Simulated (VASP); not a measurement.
## Nickel: energy above the fitted minimum against volume, fitted and tested on a withheld row

System: Nickel, 1 Ni in the cell, space group Fm-3m. From the study “Nickel with r2SCAN: from relaxation to properties”.

Method: Birch-Murnaghan fit, r2SCAN; plane waves and PAW (VASP 6.6.1). The k-sampling is coarse for a metal, so the Fermi level, moments, pressures and the shape of the cell carry errors. Only a few collinear orders were tried, on the cell as listed. All values are for a static lattice at zero temperature.

Computed values, one withheld:

| volume (Å³/atom) | energy above the fitted minimum (eV/atom) |
| --- | --- |
| 9.8413 | 0.03118 |
| 10.051 | 0.01385 |
| 10.26 | 0.00370 |
| 10.47 | 0.00011 |
| 10.679 | 0.00175 |
| 10.888 | 0.00758 |
| 11.098 | ? |

Q: What energy above the fitted minimum should the row at volume = 11.098 Å³/atom hold? Fit a suitable law to the other rows.

**Law.** Energy against volume follows the Birch–Murnaghan form, which is a polynomial in the Eulerian strain: third order, a cubic in t = (V/10.47)^(−2/3) − 1. In symbols, E = c0 + c1 t + c2 t² + c3 t³, with energy above the fitted minimum in eV/atom.

**Fit.** Least squares on 6 rows gives c0 = 1.1499e-4, c1 = 0.066503, c2 = 14.6497 and c3 = 30.2694.

| volume (Å³/atom) | t | computed | fit | computed − fit |
| --- | --- | --- | --- | --- |
| 9.8413 | 0.042148 | 0.03118 | 0.031209 | -0.000029 |
| 10.051 | 0.027602 | 0.01385 | 0.013748 | 0.000102 |
| 10.26 | 0.013599 | 0.00370 | 0.003805 | -0.000105 |
| 10.47 | 0 | 0.00011 | 0.000115 | -0.000005 |
| 10.679 | -0.01309 | 0.00175 | 0.001687 | 0.000063 |
| 10.888 | -0.025761 | 0.00758 | 0.007606 | -0.000026 |

The slope vanishes at t = -0.002286, so the minimum lies at V = 10.47 × (1 + t)^(−3/2) = 10.51 Å³/atom. There B = V d²E/dV² = (4/9)(1 + t)² (d²E/dt²) / V = 195 GPa.

**Prediction.** At volume = 11.098 Å³/atom, t = -0.03809, so the law predicts 0.017163 eV/atom. The computed value is 0.01743 eV/atom, 0.000267 above the prediction. The row lies beyond the fitted rows, so this is an extrapolation. The miss is 4 times the rms residual of the fit, 0.000067.

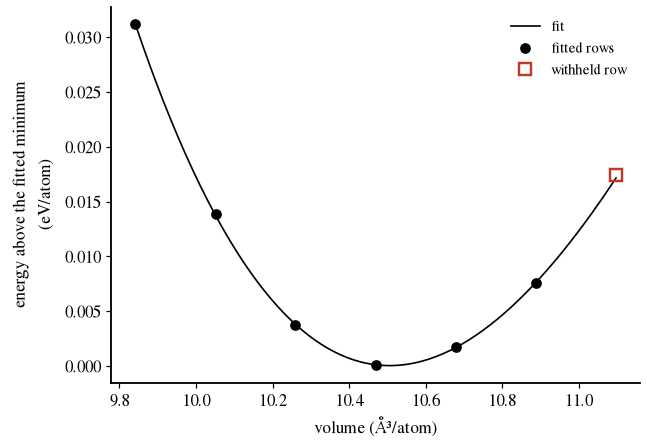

The rows, the fitted law and the withheld row.

Measured cost of this study's runs, whether or not they are used above (VASP, r2SCAN, spin-polarised, Ni, cutoff 400 eV), all on 4 MPI ranks of Intel Xeon 6975P-C (Granite Rapids), shared host:

| run | atoms | k-mesh | runs | wall time |
| --- | --- | --- | --- | --- |
| SCF | 1 | 11×11×11 | 10 | 5.8 to 8.2 s each |
| SCF | 2 | 11×11×11 | 2 | 32 to 42 s each |
| cell relaxation | 1 | 11×11×11 | 2 | 6.4 to 21 s each |
| SCF and bands | 1 | 11×11×11 | 1 | 11 s |
| SCF and DOS | 1 | 16×16×16 | 1 | 13 s |

[Hosts, paths, dates, database ids (printed as entryN), source tags and the programs' standing remarks are cut or masked in the printed files.]

[A measured line is paired with the nearest computed mode of its activity, which favours agreement.]

[In band tables of VASP the shares of atoms and orbitals are scaled to a sum of 1 inside the atoms' spheres.]
